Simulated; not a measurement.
Single-point calculation, with input and output: CH$_{10}$Si$_{3}$

The run: single-point calculation of CH$_{10}$Si$_{3}$. Method and program: RKS PBE0-D4/def2-TZVPP.

The geometry is the reactant side of a reaction. The reaction was set up to form Si2–H4 and to break Si1–Si2 and C3–H4 (atoms counted from 1 in the order of the input); sticks are drawn by distance alone. The geometry comes from this level: PBE0-D4/def2-TZVP.

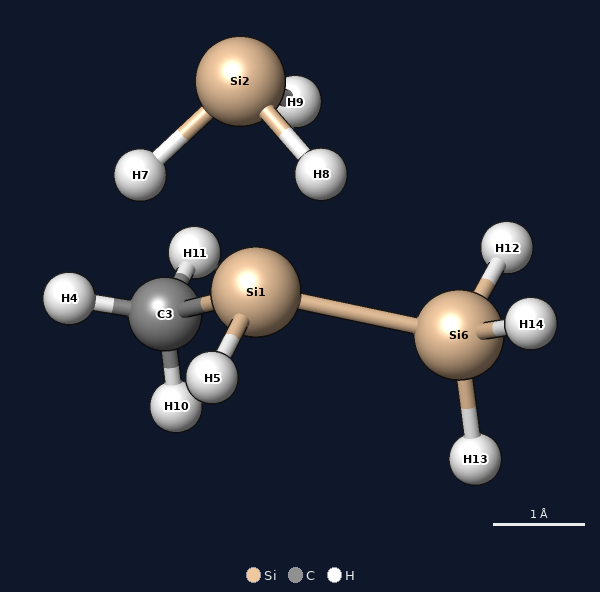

**Figure 1.** The input geometry (ball-and-stick view, seen at a tilt; atoms are numbered from 1 in the order of the input). Bond lengths as drawn: C–H 1.09 Å, C–Si 1.88 Å, H–Si 1.49 to 1.54 Å and Si–Si 2.34 Å.

**Key numbers**

- outcome: converged
- total energy: −24821.2804 eV
- mean-field energy: −24820.9778 eV
- dispersion energy: −0.3026 eV
- SCF solution under orbital rotations: stable
- HOMO: −7.00 eV
- LUMO: −0.95 eV
- hardware: 8 threads of Intel Xeon, 54 GiB of memory available, shared host
- wall time: 2 s (CPU time 13 s)
- peak memory: 0.92 GiB

**The input**
```yaml
crystal:
  periodic: [false, false, false]
  atoms:
    - {symbol: Si, position_ang: [0.371411, 0.236191, 0.365238]}
    - {symbol: Si, position_ang: [1.323307, -2.052791, 0.750096]}
    - {symbol: C, position_ang: [0.945628, 0.987391, -1.255854]}
    - {symbol: H, position_ang: [2.031208, 1.107308, -1.275227]}
    - {symbol: H, position_ang: [0.794633, 1.125082, 1.486379]}
    - {symbol: Si, position_ang: [-1.965704, 0.090402, 0.390450]}
    - {symbol: H, position_ang: [2.053970, -0.711269, 0.554143]}
    - {symbol: H, position_ang: [0.347216, -1.436820, 1.751147]}
    - {symbol: H, position_ang: [0.411333, -1.818502, -0.450881]}
    - {symbol: H, position_ang: [0.489046, 1.972313, -1.388509]}
    - {symbol: H, position_ang: [0.654684, 0.360353, -2.101476]}
    - {symbol: H, position_ang: [-2.417054, -0.836080, -0.685160]}
    - {symbol: H, position_ang: [-2.604666, 1.417946, 0.160873]}
    - {symbol: H, position_ang: [-2.435113, -0.441526, 1.698679]}
basis:
  gaussian: {orbitals: def2-TZVPP}
hamiltonian: {xc: pbe0, dispersion: d4}
output: {orbitals: {seedname: orbitals}}
```

Run as:
```bash
dft run in.yaml --threads 8 --pin off --events-out ev --progress --plain --max-ram 19148MiB
```

**Log**
```
Functional definition: PBE0
  name "PBE0"
  cite "Adamo & Barone, J. Chem. Phys. 110, 6158 (1999) doi:10.1063/1.478522"
  cite "Perdew, Burke & Ernzerhof, Phys. Rev. Lett. 77, 3865 (1996) doi:10.1103/PhysRevLett.77.3865"
  parent pbe
  parameter a = 0.25
  parameter kappa = 0.804
  parameter beta = 0.06672455060314922
  exchange = (1 - a)*pbe_x(kappa = kappa, mu = beta*pi^2/3) + a*exact_x
  correlation = pbe_c(beta = beta)
1643 factors; their error is unknown
mean field evaluation 1: about -24814.9955 eV, gradient 4.9e1 eV
mean field evaluation 2: about -24811.6696 eV, gradient 5.7e1 eV
mean field evaluation 4: about -24820.9005 eV, gradient 3.3e0 eV
mean field evaluation 8: about -24820.9343 eV, gradient 3.6e-2 eV
mean field evaluation 16: about -24820.9778 eV, gradient 2.0e-5 eV
mean field -24820.97777050 eV, -912.1541088027 hartree, gradient 2.0e-5 eV, S^2 0.000000; 0 other end points of the search recorded, 0 dependent functions left out
reference -24820.97780800 eV, -912.1541101810 hartree; 29, 29 occupied and 268, 268 virtual orbitals, 1643 factors
Total energy: -24821.28040664 eV, -912.1652304758 hartree
```

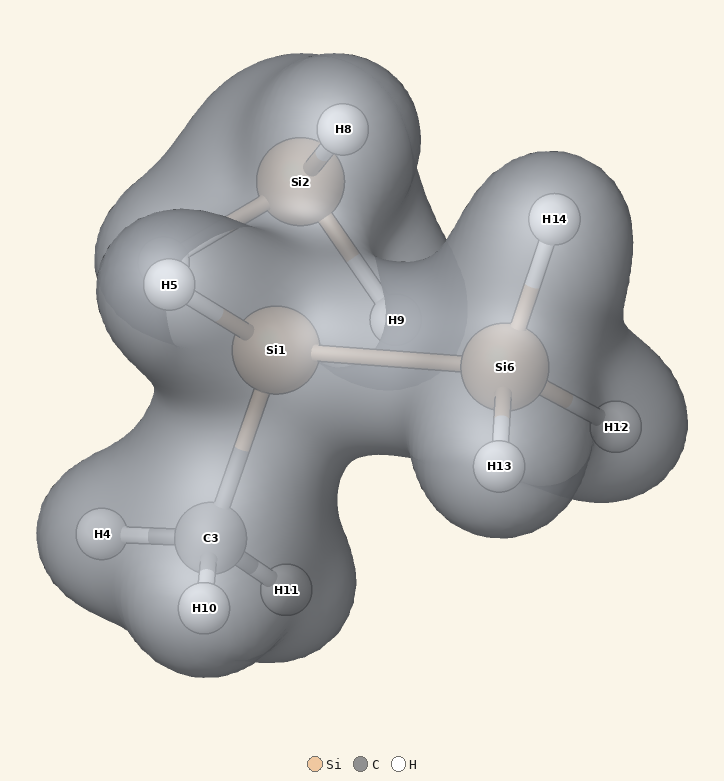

**Figure 2.** Isosurface of the electron density at 0.2 e/Å³ (grey), seen at an oblique angle. At this value the surface is in one piece. On the grid the lowest density along these lines, outside the cores, is 0.37 e/Å³ (Si···Si, 2.51 Å), 0.82 e/Å³ (C–Si, 1.88 Å), 0.64 e/Å³ (Si–Si, 2.34 Å) and 1.9 e/Å³ (C–H, 1.09 Å).

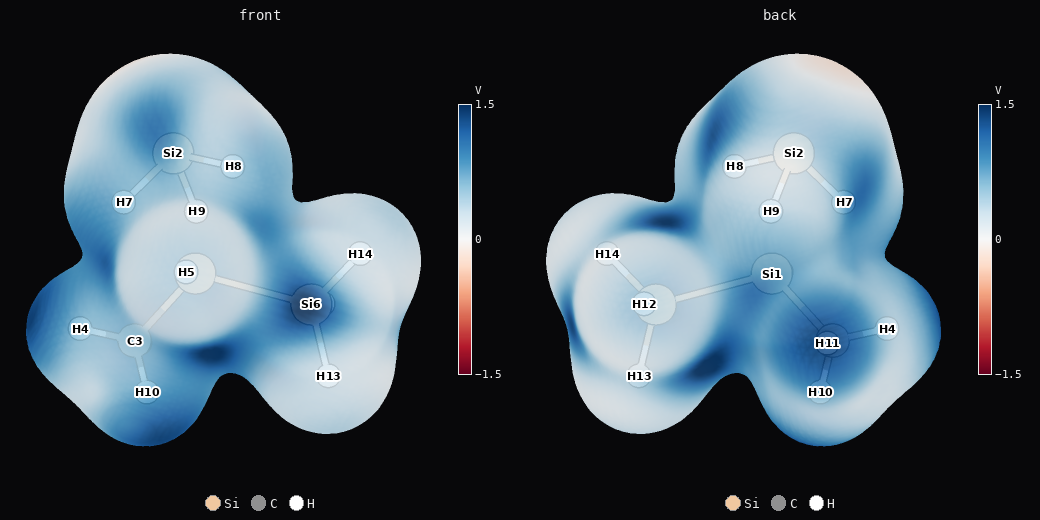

**Figure 3.** The molecular electrostatic potential painted on the density surface at 0.004 e/bohr³, seen face on and from behind; the colour scale runs from red (negative) to blue (positive).

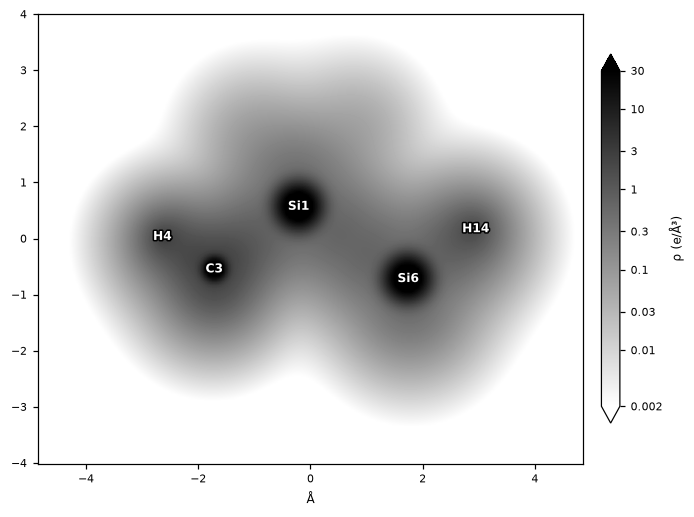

**Figure 4.** Total electron density on the plane of atoms Si1, C3 and H4. Atoms in the plane: Si, C and H. C–Si (1.88 Å): ρ at the midpoint is about 0.95 e/Å³. C–H (1.09 Å): ρ at the midpoint is about 2 e/Å³.

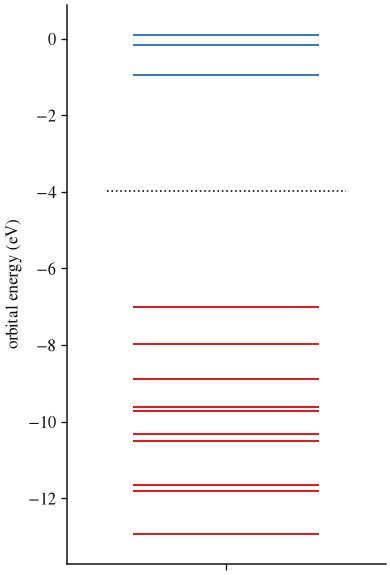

**Figure 5.** Orbital energies near the frontier; the dotted line parts filled from empty levels, and levels within 0.02 eV of each other stand side by side. Highest filled −7.00 eV, lowest empty −0.95 eV, 6.05 eV apart.
